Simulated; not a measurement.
Single-point calculation of Na$_{2}$Au

Na$_{2}$Au (I4/mcm, 6 atoms in the cell), computed with DFT PBE, scalar-relativistic, plane waves, PAW, no spin polarisation.

The structure derives from an entry of the Crystallography Open Database. Figures and captions count atoms from 1; the log counts them from 0 in places.

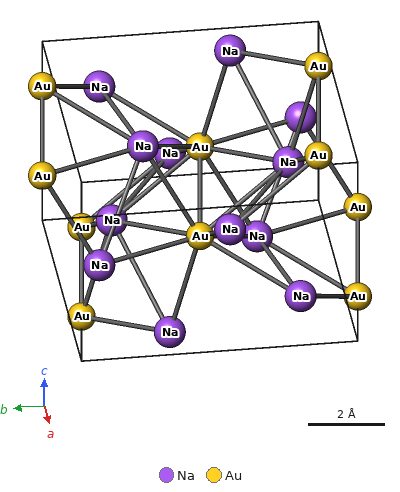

Figure 1. The structure as given in the input (ball-and-stick view of the cell 2 times as large as that of the calculation, set on its symmetry axes, seen at an oblique angle).

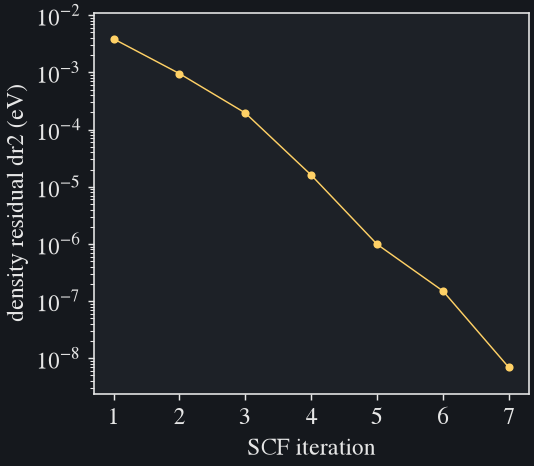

Figure 2. Convergence of the self-consistent field: density residual dr2 against the SCF iteration. The residual falls at every step.

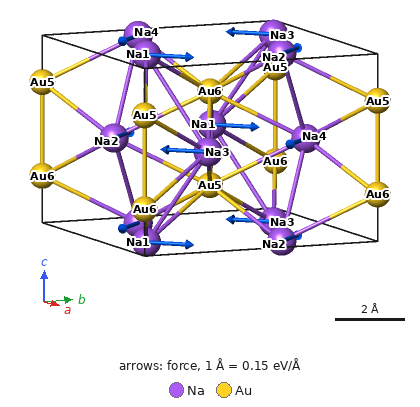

Figure 3. Forces on the atoms as blue arrows (ball-and-stick view of the cell 2 times as large as that of the calculation, set on its symmetry axes, seen slightly off an axis; atoms are numbered from 1 in the order of the input). The largest act on all 4 Na atoms (0.23 eV/Å). The geometry is not a stationary point of this energy.

The input and output of the run follow.

## Input file
```yaml
crystal:
  lattice:
    - [-3.7084997922, 3.7084997922, 2.7609998453]
    - [3.7084997922, -3.7084997922, 2.7609998453]
    - [3.7084997922, 3.7084997922, -2.7609998453]
  atoms:
    - { symbol: Na, position: [0.158, 0.658, 0.816] }
    - { symbol: Na, position: [0.658, 0.842, 0.5] }
    - { symbol: Na, position: [0.842, 0.342, 0.184] }
    - { symbol: Na, position: [0.342, 0.158, 0.5] }
    - { symbol: Au, position: [0.75, 0.75, 0.0] }
    - { symbol: Au, position: [0.25, 0.25, 0.0] }
basis:
  ecutwfc: 420
kpoints:
  mp_grid: { grid: [4, 4, 4] }
hamiltonian:
  xc: pbe
scf:
  occupations: { method: gaussian, width: 0.1 }
output:
  forces: true
  stress: true
  eigenvalues: true
```

Command:
```bash
dft run input.yaml --threads 4 --pin off --max-ram 10240MiB --backend cpu --events-out ev --progress --plain --runs-dir out
```

## The program's output
```
Engine: dft, aarch64-unknown-linux-gnu
Pseudopotentials: kind: paw
Pseudopotential: Na, paw, valence charge 9, recommended cutoff 420 eV (normal), Na.paw
Pseudopotential: Au, paw, valence charge 19, recommended cutoff 420 eV (normal), Au.paw
Functional definition: PBE
  parameter kappa = 0.804
  parameter beta = 0.06672455060314922
  exchange = pbe_x(kappa = kappa, mu = beta*pi^2/3)
  correlation = pbe_c(beta = beta)
Crystal: 6 atoms, lattice volume = 151.888 Å³
Basis set: ecut = 420 eV, 2977 PW (Γ), exchange–correlation on 80×80×80 points (8 copies of the dense FFT grid, shifted against one another)
Bands: 45, of which v1, the nominal top of the filled ones, is band 37 counted from 1 (36 counted from 0)
Symmetry: 16 space group operations
Space group: I4/mcm (ITA 140), of the structure as read, at distance tolerance 5.3e-5 Å
k-points: 13 of 64
Non-local potential: Na, projectors of the file, l = 0: 3, l = 1: 2, l = 2: 1
Non-local potential: Au, projectors of the file, l = 0: 3, l = 1: 2, l = 2: 2, l = 3: 1
PAW form: soft (Blöchl's): semilocal exchange-correlation on the pseudo side does not see the compensation charge
PAW one-centre angular grid: Na, 110 points (default); XC on 64 Gauss nodes
PAW one-centre angular grid: Au, 590 points (default); XC on 64 Gauss nodes
Initial density: superposition of atomic densities (neutral atoms: chi_scale 0, normalization atom), corrected by the library's trained network
Initial wavefunctions: pseudopotential atomic-orbital guess
Functional: x = pbe(κ = 0.804, μ = 0.2195149727645171), c = pbe(β = 0.06672455060314922)
SCF iter   1: F=—  HF=-32246.083020 eV  |F-HF|=—  |Δ(HF+E_count)|=         —  Δρ=1.49e-3  dr2=3.87e-3  ethr=1.77e-3  ⟨swp⟩=7.5  Hψ=2213  notcnv=0  defer=1
preconditioner: auto → Resta (q_TF=auto, 2.420 Å⁻¹)  ε∞=5.8  [insulator: Δε(μ)=0.245 eV  Ē_g=7.014 eV  σ=0.100 eV  W_gap=0.78  n_scr=38 (ndim 8)  ℏωp=15.4 eV  f_vac=0.000  D(μ)=1.94/eV (n_scr^D=12)  ε∞_Penn≈5.8]
SCF iter   2: F=—  HF=-32246.084281 eV  |F-HF|=—  |Δ(HF+E_count)|=   1.26e-3  Δρ=7.40e-4  dr2=9.54e-4  ethr=5.23e-6  ⟨swp⟩=2.2  Hψ=899  notcnv=0  defer=2
SCF iter   3: F=—  HF=-32246.084280 eV  |F-HF|=—  |Δ(HF+E_count)|=   1.42e-6  Δρ=2.93e-4  dr2=1.95e-4  ethr=1.29e-6  ⟨swp⟩=2.0  Hψ=707  notcnv=0
automatic band count: iteration 3 solves 44 bands in place of 45: the levels show a gap, and the empty bands left out lie too high to hold charge; the band table lists the bands solved (type scf.n_extra_bands for more)
SCF iter   4: F=—  HF=-32246.084271 eV  |F-HF|=—  |Δ(HF+E_count)|=   8.62e-6  Δρ=8.65e-5  dr2=1.60e-5  ethr=2.64e-7  ⟨swp⟩=2.0  Hψ=720  notcnv=0
SCF iter   5: F=—  HF=-32246.084269 eV  |F-HF|=—  |Δ(HF+E_count)|=   2.02e-6  Δρ=2.81e-5  dr2=9.85e-7  ethr=2.17e-8  ⟨swp⟩=2.8  Hψ=939  notcnv=0
SCF iter   6: F=—  HF=-32246.084269 eV  |F-HF|=—  |Δ(HF+E_count)|=   1.14e-7  Δρ=1.03e-5  dr2=1.50e-7  ethr=1.33e-9  ⟨swp⟩=2.0  Hψ=923  notcnv=0
SCF iter   7: F=-32246.084269 eV  HF=-32246.084269 eV  |F-HF|=2.26e-9  |Δ(HF+E_count)|=   3.19e-8  Δρ=2.00e-6  dr2=6.90e-9  ethr=1.35e-10  ⟨swp⟩=6.8  Hψ=2019  notcnv=0
SCF 1 converged in 7 iterations: F = -32246.084269 eV  dr2 = 6.90e-9
  greatest PAW one-centre occupation: 1.000 electrons in one spin orbital (limit 2), on the Au atom at site 5 (counted from 0), in its partial waves of l = 0
SCF converged after 7 iterations
Free energy (F): -32246.084269 eV
Harris-Foulkes:  -32246.084269 eV  (|F-HF|=2.26e-9)
Internal energy: -32246.074557 eV  (E = F + TS)
E sigma→0 (E₀):  -32246.079413 eV
Entropy (-TS):   -0.009713 eV (-1.619 meV/atom)
Fermi energy:    6.588572 eV
--- Per-component energies (eV) ---
  E_band       = -1720.534491
  E_kinetic    = 1693.806449
  E_local      = -11449.650406  (includes V_loc(G=0)·N_el)
  E_nonlocal   = 605.881494
  E_hartree    = 4531.408694
  E_xc         = -612.042059
  E_vxc        = -750.676432  (∫ρ·V_xc dr)
  E_paw        = -20465.235307  (= ΣΔE_a)
  E_vpaw       = -882.714165  (= ΣTr[D̂ρ^β])
  E_aug_tail   = 0.002715  (compensation charges beyond the density's cutoff)
  E_ewald      = -6550.246137
  E_smearing   = -0.009713  (= −TS)
  E_closure    = -0.000000  (closes the sum)
  Σ components = -32246.084269   (vs F -32246.084269, Δ=0.00e0)
--- Forces (eV/Å), atoms counted from 1 ---
  atom   1  Na     0.15942882     0.15942882     0.00000000
  atom   2  Na    -0.15942882     0.15942882     0.00000000
  atom   3  Na    -0.15942882    -0.15942882     0.00000000
  atom   4  Na     0.15942882    -0.15942882     0.00000000
  atom   5  Au     0.00000000     0.00000000     0.00000000
  atom   6  Au     0.00000000     0.00000000     0.00000000
  max |Σ_I F_I| component: 5.14e-17 eV/Å
--- Stress (GPa, compression-positive) ---
        0.446636      -0.000000       0.000000
       -0.000000       0.446636       0.000000
        0.000000       0.000000      -0.531183
  P = ⅓ Tr σ = 0.1207 GPa (1.207 kbar)
--- Band table (eV; the first three rows and the last of 13) ---
  k-point 0: bands = ["-98.8003", "-98.7923", "-50.3742", "-50.2069", "-50.2069", "-50.1900", "-50.1900", "-50.1834", "-46.0036", "-46.0010", "-45.9980", "-45.9980", "-17.9744", "-17.9708", "-17.9565", "-17.9565", "-17.9400", "-17.9292", "-17.9292", "-17.9126", "-17.8900", "-17.8900", "-17.8845", "-17.8808", "0.0841", "1.6193", "1.6801", "1.6801", "2.3441", "2.5452", "2.9097", "2.9645", "3.4552", "3.8010", "3.8010", "7.0457", "7.3450", "7.3450", "8.0487", "8.8995", "9.4958", "9.4958", "9.5895", "10.2820"]
  k-point 1: bands = ["-98.8003", "-98.7923", "-50.3742", "-50.2070", "-50.2069", "-50.1900", "-50.1900", "-50.1834", "-46.0031", "-46.0009", "-45.9985", "-45.9980", "-17.9745", "-17.9656", "-17.9619", "-17.9567", "-17.9330", "-17.9324", "-17.9288", "-17.9148", "-17.8919", "-17.8914", "-17.8844", "-17.8799", "0.1547", "1.6727", "1.7102", "1.8157", "2.4009", "2.5082", "2.9221", "2.9370", "3.3978", "3.8006", "3.8009", "5.2217", "7.6150", "7.8214", "8.4373", "8.5391", "8.7945", "10.2828", "10.6358", "10.8339"]
  k-point 2: bands = ["-98.8003", "-98.7923", "-50.3742", "-50.2070", "-50.2069", "-50.1900", "-50.1900", "-50.1834", "-46.0025", "-46.0006", "-45.9993", "-45.9980", "-17.9748", "-17.9655", "-17.9570", "-17.9565", "-17.9410", "-17.9284", "-17.9228", "-17.9208", "-17.8934", "-17.8924", "-17.8848", "-17.8790", "0.2201", "1.6652", "1.7410", "2.0669", "2.4725", "2.5906", "2.9049", "2.9347", "3.3497", "3.8002", "3.8008", "4.0977", "7.5577", "8.0451", "8.4027", "8.4549", "9.0636", "9.7851", "10.4738", "10.5939"]
  k-point 12: bands = ["-98.8003", "-98.7923", "-50.3742", "-50.2070", "-50.2070", "-50.1900", "-50.1900", "-50.1834", "-46.0005", "-46.0005", "-46.0004", "-45.9989", "-17.9764", "-17.9698", "-17.9480", "-17.9446", "-17.9408", "-17.9408", "-17.9227", "-17.9227", "-17.9019", "-17.8863", "-17.8863", "-17.8778", "0.2939", "1.7317", "1.7317", "2.3184", "2.5734", "2.6783", "2.8693", "2.9492", "3.1918", "3.8000", "3.8000", "5.2545", "5.2545", "6.2992", "6.9205", "7.7600", "11.5346", "11.5346", "11.7769", "11.8105"]
```

## Summary

| quantity | value |
| --- | --- |
| outcome | converged |
| space group (tolerance 0.01 Å) | I4/mcm (140) |
| electrons treated | 74 |
| free energy | −32246.0843 eV |
| Fermi energy | 6.589 eV |
| gap on the k-point mesh | none (metallic) |
| pressure | 0.12 GPa |
| largest force (length of the vector) | 0.225 eV/Å |
| hardware | 4 threads of Arm Neoverse V1, 24 GiB of memory available, shared host |
| wall time | 1.8 s (CPU time 4.8 s) |
| peak memory | 0.48 GiB |

## Notes

Spin–orbit coupling is left out, which matters for Au.
